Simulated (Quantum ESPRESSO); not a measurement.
# InTe (Pm-3m): the Te K absorption edge, part 4 of 4

Aim: the near-edge shape at the Te K edge of InTe (Pm-3m), and what the core hole does to it.

Quantum ESPRESSO 7.5; X-ray absorption near-edge structure, plane-wave PAW LDA, one-electron final states by a Lanczos continued fraction.

So far. Step 11 (Spectrum with HCH, Te atom 1): The scaled spectrum changes by 3 % r.m.s. The highest intensity below 24 eV stays at 23.9 eV. Step 14 (Spectrum with XCH, Te atom 1): The scaled spectrum changes by 1 % r.m.s. The highest intensity below 24 eV stays at 23.9 eV.

### Step 17. Spectrum with XCH, Te atom 1

Changed against the first core-hole run: k-point spacing of the field to 0.6.

Input file xspectra.in:

```
&input_xspectra
   calculation='xanes_dipole', edge='K'
   prefix='x', outdir='tmp', xiabs=1, xe0=11.2916
   xonly_plot=.false., x_save_file='xanes.sav'
   xniter=3000, xcheck_conv=20, xerror=0.005
   xcoordcrys=.false., xepsilon(1)=1, xepsilon(2)=0, xepsilon(3)=0
/
&plot
   xnepoint=501, xemin=-10, xemax=70, terminator=.true., cut_occ_states=.true.
   xgamma=0.4
/
&pseudos
   filecore='../Te.wfc'
/
&cut_occ
   cut_desmooth=0.1, cut_stepl=0.05, cut_stepu=0.05, cut_ierror=1e-5
/
5 5 5 0 0 0
```

On the command line:

```sh
> OMP_NUM_THREADS=1 mpirun --oversubscribe --bind-to none -np 4 xspectra.x -nk 4 -in xspectra.in > xspectra.out
```

Output:

```text
     [... banner and references ...]
Reading input_file

     calculation: xanes_dipole

     xepsilon  [cartesian coordinates]:   1.000000   0.000000   0.000000

     xonly_plot: FALSE
        => complete calculation: Lanczos + spectrum plot

     filecore (core-wavefunction file): ../Te.wfc

     main plot parameters:
        cut_occ_states: TRUE
        gamma_mode:  constant
        -> using xgamma [eV]:  0.40
        xemin [eV]: -10.00
        xemax [eV]:  70.00
        xnepoint:  501
        xe0 [eV]:  11.291600 (energy zero read in input file)

[...]
x_save_file name:
     ->  xanes.sav
     x_save_file version:  2

     ... End STEP 1 ...

     ... Begin STEP 2 ...

     The spectrum is calculated using the following parameters:
        xe0 [eV]:   11.2916
        the occupied states are elimintate from the spectrum
        xemin [eV]: -10.00
        xemax [eV]:  70.00
        xnepoint:  501
        constant broadening parameter [eV]:    0.400
        Core level energy [eV]: -0.3181E+05
         (from electron binding energy of neutral atoms in X-ray data booklet)

     Cross-section successfully written in xanes.dat

     ... End STEP 2 ...

                                END JOB XSpectra
```

Elapsed: 86 s, on 4 MPI ranks of Arm Neoverse V2, shared host; peak memory 0.13 GiB.

| E (eV) | first run | this run |
| --- | --- | --- |
| -2.0 | 0.48 | 0.48 |
| -1.0 | 0.56 | 0.56 |
| 0.0 | 0.65 | 0.65 |
| 1.0 | 0.74 | 0.74 |
| 2.0 | 0.82 | 0.82 |
| 3.0 | 0.89 | 0.89 |
| 4.0 | 0.94 | 0.94 |
| 5.0 | 0.98 | 0.97 |
| 6.0 | 0.99 | 0.98 |
| 7.0 | 1.00 | 0.99 |
| 8.0 | 1.00 | 0.99 |
| 9.0 | 1.00 | 1.00 |
| 10.0 | 1.01 | 1.01 |
| 11.0 | 1.03 | 1.03 |
| 12.0 | 1.04 | 1.05 |
| 13.0 | 1.06 | 1.06 |
| 14.0 | 1.07 | 1.07 |
| 15.0 | 1.08 | 1.08 |
| 16.0 | 1.09 | 1.10 |
| 17.0 | 1.10 | 1.11 |
| 18.0 | 1.11 | 1.12 |
| 19.0 | 1.13 | 1.14 |
| 20.0 | 1.15 | 1.16 |
| 21.0 | 1.17 | 1.18 |
| 22.0 | 1.18 | 1.19 |
| 23.0 | 1.20 | 1.21 |
| 24.0 | 1.21 | 1.22 |
| 25.0 | 1.22 | 1.23 |
| 26.0 | 1.23 | 1.23 |
| 27.0 | 1.22 | 1.22 |
| 28.0 | 1.21 | 1.20 |
| 29.0 | 1.19 | 1.18 |
| 30.0 | 1.17 | 1.16 |
| 31.0 | 1.14 | 1.14 |
| 32.0 | 1.13 | 1.12 |

Against the first run the r.m.s. difference is 1 %. The highest intensity below 24 eV stays at 23.9 eV.

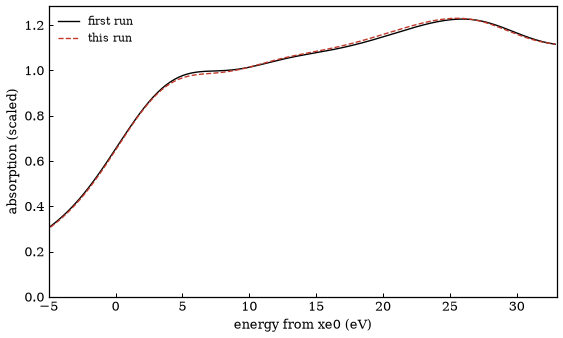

The effect of the change (k-point spacing of the field to 0.6).

The photon energy of the zero moves by +0.28 eV.

### Step 18. What the core hole does

Both curves are counted from their own zero, so only the shift of weight within the empty states shows.

| E (eV) | no hole | XCH |
| --- | --- | --- |
| -2.0 | 0.54 | 0.48 |
| -1.0 | 0.62 | 0.56 |
| 0.0 | 0.71 | 0.65 |
| 1.0 | 0.79 | 0.74 |
| 2.0 | 0.87 | 0.82 |
| 3.0 | 0.92 | 0.89 |
| 4.0 | 0.97 | 0.94 |
| 5.0 | 1.00 | 0.98 |
| 6.0 | 1.01 | 0.99 |
| 7.0 | 1.01 | 1.00 |
| 8.0 | 1.00 | 1.00 |
| 9.0 | 1.00 | 1.00 |
| 10.0 | 1.00 | 1.01 |
| 11.0 | 1.01 | 1.03 |
| 12.0 | 1.02 | 1.04 |
| 13.0 | 1.03 | 1.06 |
| 14.0 | 1.05 | 1.07 |
| 15.0 | 1.06 | 1.08 |
| 16.0 | 1.06 | 1.09 |
| 17.0 | 1.08 | 1.10 |
| 18.0 | 1.09 | 1.11 |
| 19.0 | 1.11 | 1.13 |
| 20.0 | 1.12 | 1.15 |
| 21.0 | 1.14 | 1.17 |
| 22.0 | 1.17 | 1.18 |
| 23.0 | 1.19 | 1.20 |
| 24.0 | 1.21 | 1.21 |
| 25.0 | 1.23 | 1.22 |
| 26.0 | 1.24 | 1.23 |
| 27.0 | 1.24 | 1.22 |
| 28.0 | 1.24 | 1.21 |
| 29.0 | 1.22 | 1.19 |
| 30.0 | 1.20 | 1.17 |
| 31.0 | 1.18 | 1.14 |
| 32.0 | 1.16 | 1.13 |

With each curve scaled to its own mean, the area from −2 to 6 eV with the hole is 6.3 against 6.7, and the centre of weight from −1 to 20 eV moves by +0.2 eV (first and strongest maxima below 20 eV: no clear maximum without the hole, no clear maximum with it), a small effect on these measures.

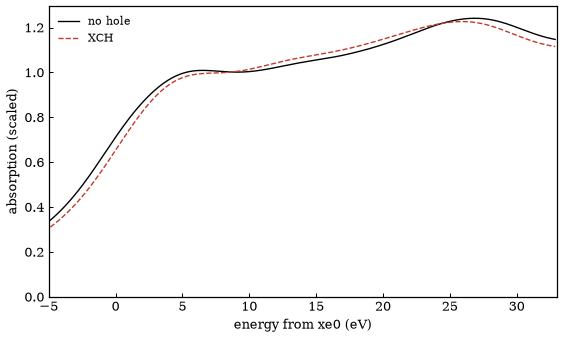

The Te K edge with and without the core hole, each from its own zero; the highest intensity below 24 eV lies at 23.9 eV with the hole.

### Step 19. Runs not followed above

These runs aren't followed: redraws of a spectrum that repeat one shown, runs with a planted fault or a state judged unsound, or a program's part that gave no sound spectrum.

| program | step | status | elapsed |
| --- | --- | --- | --- |
| Quantum ESPRESSO | no core hole, redrawn | converged | 3.8 s |
| Quantum ESPRESSO | spectrum with XCH, redrawn | converged | 2 s |

### Step 20. Results

| Quantity | Value |
| --- | --- |
| absorber and edge | Te K, atom 1 of the ground-state input (counted from 1) |
| surroundings | 8 In at 3.13 Å (cubic, site symmetry m-3m) |
| highest intensity below 24 eV | 23.9 eV above the zero, height 1.21 |

**Reading.** The Te K edge of atom 1, with 8 In at 3.13 Å (cubic, site symmetry m-3m), has its main maxima at 26.0 eV (1.23) above the zero (Lorentzian half width 4.95 eV (not a setting of the program: the run's 0.4 eV curve was folded afterwards with a further Lorentzian)). With each curve scaled to its own mean, the area from −2 to 6 eV with the hole is 6.3 against 6.7, and the centre of weight from −1 to 20 eV moves by +0.2 eV (first and strongest maxima below 20 eV: no clear maximum without the hole, no clear maximum with it), a small effect on these measures. Changing the core hole from full to half alters the shape by 3 % r.m.s., so the result is insensitive to this choice. Changing the supercell atoms from 8 to 4 alters the shape by 1 % r.m.s., so this setting is converged. Changing the k-point spacing of the field to 0.6 alters the shape by 1 % r.m.s., so this setting is converged. The primitive cell holds an odd number of electrons, so a spin-paired run has to come out metallic; that is right for a metal, but some such compounds are magnetic or distorted insulators. The holes are only 6.3 Å apart, so the shape is probably not converged with cell size; no larger cell was run here. Lifetime broadening is put in by hand, and intensities beyond about 20 eV depend on it and on the partial waves. The structure is a published determination, not relaxed.

[Banner, clock and machine lines of the logs are left out without a mark of their own.]

[Logs are printed without paths, hosts, clocks, repeated set-up lines and the standing remarks that a program may print on its own settings, such as how far it seeks lower states.]

[Hosts, paths, dates, database ids (printed as entryN), source tags and the programs' standing remarks are cut or masked in the printed files.]

[Lists of maxima count a maximum above −3 eV only where it reaches 4 % of the highest in the window and stands out from its surroundings by 2 % of it (1.5 % where it reaches 55 %); shoulders and weaker maxima are passed over, and of the rest the first, up to two pre-edge ones and the few strongest are named.]
